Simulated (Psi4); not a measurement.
# C4H8 (isobutene): TPSS/6-31G(d) (spherical functions)

What is the vertical singlet–triplet gap of C4H8 (isobutene) at TPSS/6-31G* (spherical functions)? The job is set up through a Python script.

Program for the calculation: Psi4 1.11.

2 further runs of the same task are left out: 2 set aside as unsound or not needed.

**Experimental background.**

From NIST CCCBDB, for the gas: dipole moment 0.5 D.

The results are compared with them further down.

## Step 1: The structure to begin with

C4H8: 12 atoms, total charge 0, spin state singlet. SMILES: `C=C(C)C`. The shape is that of a PBE0-D4/def2-TZVP optimisation.

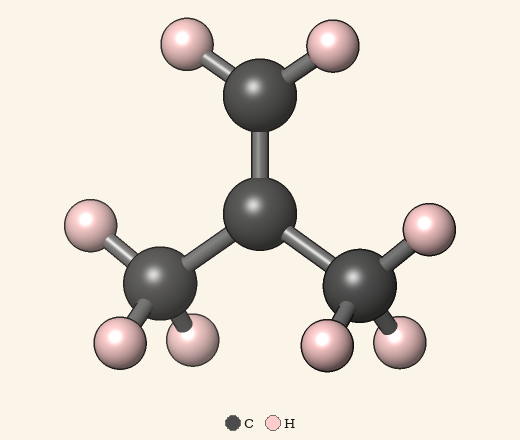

Viewed from a chosen angle; carbon dark grey, hydrogen pink.

## Step 2: Energy and forces at TPSS/6-31G(d) (spherical functions)

Input file calc.py:

```python
import psi4

psi4.set_memory(1600000000)
psi4.set_num_threads(1)
psi4.set_output_file('c4h8.out', False)

mol = psi4.geometry("""
0 1
C     -0.574120     1.411480    -0.250890
C     -0.080110     0.196690    -0.034980
C      0.052960    -0.375770     1.340390
C      0.379100    -0.686080    -1.151630
H     -0.665480     1.815140    -1.253360
H     -0.904100     2.041770     0.567700
H     -0.516670    -1.306910     1.430310
H     -0.299190     0.318290     2.104310
H      1.096630    -0.627710     1.556930
H     -0.178340    -1.628870    -1.155760
H      0.254300    -0.208180    -2.123920
H      1.435040    -0.949860    -1.029100
symmetry c1
""")

psi4.set_options({
    'basis': '6-31G*',
    'puream': True,
    'e_convergence': 1e-09,
    'd_convergence': 1e-08,
    'scf_type': 'pk',
    'dft_radial_points': 99,
    'dft_spherical_points': 590,
})

e_tot, wfn = psi4.gradient("TPSS", molecule=mol, return_wfn=True)
psi4.oeprop(wfn, "DIPOLE", "WIBERG_LOWDIN_INDICES", "MAYER_INDICES")
print('gradient / Eh bohr^-1')
print(e_tot.np.round(6))
print(f'energy = {wfn.energy():.10f} Eh')
for k, v in sorted(psi4.core.scalar_variables().items()):
    print(f'{k:45s} {v:18.10f}')
```

The run is started by

```
$ python calc.py
```

c4h8.out:

```text
[...]
  Running in c1 symmetry.
[...]
  Nuclear repulsion =  120.176034512544092
[...]
  Multiplicity = 1
[...]
  Nalpha       = 16
  Nbeta        = 16
[...]
    Number of basis functions: 72
[...]
   @RKS iter   1:  -156.81510786824703   -2.03412e-01   1.21713e-02 DIIS/ADIIS
[...]
   @RKS iter  11:  -157.24841533686984   -1.42109e-12   1.99934e-09 DIIS
[...]
    Orbital Energies [Eh]
    ---------------------
    Doubly Occupied:
       1A     -9.993493     2A     -9.983611     3A     -9.983589
       4A     -9.970837     5A     -0.743378     6A     -0.637250
       7A     -0.621973     8A     -0.473733     9A     -0.406796
      10A     -0.397836    11A     -0.388584    12A     -0.344763
      13A     -0.329652    14A     -0.318684    15A     -0.295361
      16A     -0.208310
[...]
  @RKS Final Energy:  -157.24841533686984
   => Energetics <=
    Nuclear Repulsion Energy =            120.1760345125440921
    One-Electron Energy =                -447.6524083585638323
    Two-Electron Energy =                 194.9854223513157194
    DFT Exchange-Correlation Energy =     -24.7574638421658300
    Empirical Dispersion Energy =           0.0000000000000000
    VV10 Nonlocal Energy =                  0.0000000000000000
    Total Energy =                       -157.2484153368698401
[...]
  -Total Gradient:
     Atom            X                  Y                   Z
    ------   -----------------  -----------------  -----------------
       1        0.004763944918    -0.011574783508     0.002063930720
       2       -0.002595382714     0.006291778603    -0.001122750010
       3       -0.000369189279     0.001715928851    -0.004389161168
       4       -0.001420771502     0.002710944402     0.003604872358
       5        0.000785978939    -0.002497088265     0.003237916927
       6        0.001490540580    -0.003180928495    -0.002230861614
       7        0.002173936524     0.003785860826    -0.001090522383
       8        0.001276310140    -0.002384040681    -0.003477607689
       9       -0.004042553284     0.001162974103    -0.001573397459
      10        0.001942779513     0.003996522757     0.000658681839
      11        0.000277204725    -0.001433456147     0.004153245264
      12       -0.004272996350     0.001382212814     0.000169925587
[...]
 Multipole Moments:
 ------------------------------------------------------------------------------------
     Multipole            Electronic (a.u.)      Nuclear  (a.u.)        Total (a.u.)
 ------------------------------------------------------------------------------------
 L = 1.  Multiply by 2.5417464519 to convert [e a0] to [Debye]
 Dipole X            :         -0.4617816            0.5349890            0.0732073
 Dipole Y            :          1.1351966           -1.3155160           -0.1803194
 Dipole Z            :         -0.2018027            0.2338354            0.0320327
 Magnitude           :                                                    0.1972321
[...]
```

Standard output:

```text
gradient / Eh bohr^-1
[[ 0.004764 -0.011575  0.002064]
 [-0.002595  0.006292 -0.001123]
 [-0.000369  0.001716 -0.004389]
 [-0.001421  0.002711  0.003605]
 [ 0.000786 -0.002497  0.003238]
 [ 0.001491 -0.003181 -0.002231]
 [ 0.002174  0.003786 -0.001091]
 [ 0.001276 -0.002384 -0.003478]
 [-0.004043  0.001163 -0.001573]
 [ 0.001943  0.003997  0.000659]
 [ 0.000277 -0.001433  0.004153]
 [-0.004273  0.001382  0.00017 ]]
energy = -157.2484153369 Eh
CURRENT ENERGY                                   -157.2484153369
CURRENT REFERENCE ENERGY                         -157.2484153369
DD SOLVATION ENERGY                                 0.0000000000
DFT FUNCTIONAL TOTAL ENERGY                      -157.2484153369
DFT TOTAL ENERGY                                 -157.2484153369
DFT VV10 ENERGY                                     0.0000000000
DFT XC ENERGY                                     -24.7574638422
GRID ELECTRONS ALPHA                               15.9999995387
GRID ELECTRONS BETA                                15.9999995387
GRID ELECTRONS TOTAL                               31.9999990775
NUCLEAR REPULSION ENERGY                          120.1760345125
ONE-ELECTRON ENERGY                              -447.6524083586
PCM POLARIZATION ENERGY                             0.0000000000
PE ENERGY                                           0.0000000000
SCF ITERATION ENERGY                             -157.2484153369
SCF ITERATIONS                                     11.0000000000
SCF TOTAL ENERGY                                 -157.2484153369
TWO-ELECTRON ENERGY                               194.9854223513
XC GRID RADIAL POINTS                              99.0000000000
XC GRID SPHERICAL POINTS                          590.0000000000
XC GRID TOTAL POINTS                           655269.0000000000
```

Wall time 39 s (1 thread of Intel Xeon 6975P-C (Granite Rapids), shared host); peak memory 1.1 GiB.

## Step 3: The triplet, same level

Input file c4h8.xyz:

```xyz
12
C4H8
C     -0.574120     1.411480    -0.250890
C     -0.080110     0.196690    -0.034980
C      0.052960    -0.375770     1.340390
C      0.379100    -0.686080    -1.151630
H     -0.665480     1.815140    -1.253360
H     -0.904100     2.041770     0.567700
H     -0.516670    -1.306910     1.430310
H     -0.299190     0.318290     2.104310
H      1.096630    -0.627710     1.556930
H     -0.178340    -1.628870    -1.155760
H      0.254300    -0.208180    -2.123920
H      1.435040    -0.949860    -1.029100
```

Input file c4h8.py:

```python
import psi4

psi4.set_memory('1600 MB')
psi4.set_num_threads(1)
psi4.core.set_output_file('output.dat', False)

with open('c4h8.xyz') as f:
    atoms = ''.join(f.readlines()[2:])
geom = psi4.geometry('0 3\n' + atoms + 'symmetry c1')

options = {'basis': '6-31G*', 'reference': 'uks', 'puream': True, 'e_convergence': 1e-09, 'd_convergence': 1e-08, 'scf_type': 'pk', 'dft_radial_points': 99, 'dft_spherical_points': 590, 'maxiter': 100}
psi4.set_options(options)

e, wfn = psi4.gradient('tpss', molecule=geom, return_wfn=True)
psi4.oeprop(wfn, 'MAYER_INDICES', 'QUADRUPOLE', 'MULLIKEN_CHARGES', title='TPSS')
print('gradient / Eh bohr^-1')
print(e.np.round(6))
print(f'energy = {wfn.energy():.10f} Eh')
```

The run is started by

```
$ python c4h8.py
```

output.dat:

```text
[...]
  Running in c1 symmetry.
[...]
  Nuclear repulsion =  120.176034512544092
[...]
  Multiplicity = 3
[...]
  Nalpha       = 17
  Nbeta        = 15
[...]
    Number of basis functions: 72
[...]
   @UKS iter   1:  -156.65412855533739   -4.24327e-02   1.20642e-02 ADIIS/DIIS
[...]
   @UKS iter  13:  -157.08595446824378   -6.53699e-13   2.79809e-09 DIIS
[...]
   @S^2 Observed:                2.008607249E+00
[...]
    Orbital Energies [Eh]
    ---------------------
    Alpha Occupied:
       1A     -9.983597     2A     -9.981493     3A     -9.981476
       4A     -9.980040     5A     -0.760185     6A     -0.638197
       7A     -0.635641     8A     -0.483288     9A     -0.415497
      10A     -0.399415    11A     -0.397694    12A     -0.345015
      13A     -0.331765    14A     -0.325267    15A     -0.293907
      16A     -0.261614    17A     -0.046787
    Alpha Virtual:
      18A      0.084629    19A      0.123683    20A      0.129787
      21A      0.146062    22A      0.153268    23A      0.159462
      24A      0.170058    25A      0.201898    26A      0.203644
[...]
  @UKS Final Energy:  -157.08595446824378
   => Energetics <=
    Nuclear Repulsion Energy =            120.1760345125440921
    One-Electron Energy =                -447.4293187527508735
    Two-Electron Energy =                 194.9906076255737162
    DFT Exchange-Correlation Energy =     -24.8232778536107439
    Empirical Dispersion Energy =           0.0000000000000000
    VV10 Nonlocal Energy =                  0.0000000000000000
    Total Energy =                       -157.0859544682437843
[...]
  -Total Gradient:
     Atom            X                  Y                   Z
    ------   -----------------  -----------------  -----------------
       1        0.074436813337    -0.183093970024     0.032538608582
       2       -0.075663624304     0.186083126494    -0.033071865392
       3        0.002192599678    -0.006915438210     0.009089417123
       4        0.004221241874    -0.008822130608    -0.006289087227
       5        0.001585008763    -0.004098837747     0.001769576032
       6        0.001862035201    -0.004346110476    -0.000264805058
       7        0.003205373401     0.007937400432    -0.003932291188
       8        0.001322522935    -0.002274463280    -0.004652417651
       9       -0.007338031828     0.003496673739    -0.004763859487
      10        0.002349639630     0.008745504378     0.002585267573
      11        0.000027251860    -0.001042518962     0.005239030488
      12       -0.008191507184     0.004307936281     0.001756485532
[...]
 Multipole Moments:
 ------------------------------------------------------------------------------------
     Multipole            Electronic (a.u.)      Nuclear  (a.u.)        Total (a.u.)
 ------------------------------------------------------------------------------------
 L = 1.  Multiply by 2.5417464519 to convert [e a0] to [Debye]
 Dipole X            :         -0.5026154            0.5349890            0.0323736
 Dipole Y            :          1.2355032           -1.3155160           -0.0800128
 Dipole Z            :         -0.2196346            0.2338354            0.0142008
 Magnitude           :                                                    0.0874743
 L = 2.  Multiply by 1.3450342976 to convert [e a0^2] to [Debye ang]
 Quadrupole XX       :        -48.2513389           27.9771340          -20.2742049
 Quadrupole XY       :         38.5018209          -38.6952884           -0.1934675
[...]
  Mulliken Charges: (a.u.)
   Center  Symbol    Alpha    Beta     Spin     Total
       1     C     3.75131  2.63794  1.11336 -0.38925
       2     C     3.38220  2.41421  0.96799  0.20359
       3     C     3.21639  3.31090 -0.09450 -0.52729
       4     C     3.21639  3.31090 -0.09450 -0.52729
       5     H     0.39682  0.45606 -0.05924  0.14713
       6     H     0.39682  0.45606 -0.05924  0.14713
       7     H     0.44856  0.39203  0.05653  0.15941
       8     H     0.42288  0.42292 -0.00005  0.15420
       9     H     0.44859  0.39202  0.05658  0.15939
      10     H     0.44857  0.39203  0.05654  0.15940
      11     H     0.42288  0.42292 -0.00005  0.15420
[...]
```

On the terminal:

```text
gradient / Eh bohr^-1
[[ 7.44370e-02 -1.83094e-01  3.25390e-02]
 [-7.56640e-02  1.86083e-01 -3.30720e-02]
 [ 2.19300e-03 -6.91500e-03  9.08900e-03]
 [ 4.22100e-03 -8.82200e-03 -6.28900e-03]
 [ 1.58500e-03 -4.09900e-03  1.77000e-03]
 [ 1.86200e-03 -4.34600e-03 -2.65000e-04]
 [ 3.20500e-03  7.93700e-03 -3.93200e-03]
 [ 1.32300e-03 -2.27400e-03 -4.65200e-03]
 [-7.33800e-03  3.49700e-03 -4.76400e-03]
 [ 2.35000e-03  8.74600e-03  2.58500e-03]
 [ 2.70000e-05 -1.04300e-03  5.23900e-03]
 [-8.19200e-03  4.30800e-03  1.75600e-03]]
energy = -157.0859544682 Eh
```

Run time: 67 s. Hardware: 1 thread of Intel Xeon 6975P-C (Granite Rapids), shared host; peak memory 1.1 GiB.

## Step 4: Summary of results

At TPSS/6-31G* (spherical functions):

| quantity | value |
| --- | --- |
| singlet: total energy | -157.24842 Eh |
| singlet: dipole moment | 0.50 D |
| singlet: HOMO energy | -5.67 eV |
| singlet: LUMO energy | 0.21 eV |
| singlet: HOMO–LUMO gap | 5.88 eV |
| singlet: largest force on an atom | 0.652 eV/Å |
| triplet: total energy | -157.08595 Eh |
| triplet: dipole moment | 0.22 D |
| triplet: HOMO energy (highest over α and β) | -1.27 eV |
| triplet: ⟨S²⟩ | 2.009 |
| triplet: largest force on an atom | 10.469 eV/Å |
| vertical energy of the triplet above the singlet | 4.421 eV |

What this shows: At this shape the triplet lies 4.42 eV (427 kJ/mol) above the singlet. The largest force (singlet) is 0.65 eV/Å: the shape isn't a stationary point for this species at this level. At TPSS/6-31G*: The measured dipole moment is 0.50 D (NIST CCCBDB); the computed value is within 0.01 D. Mulliken charges (triplet) run from -0.53 on C3 to +0.20 on C2; they depend strongly on the basis.
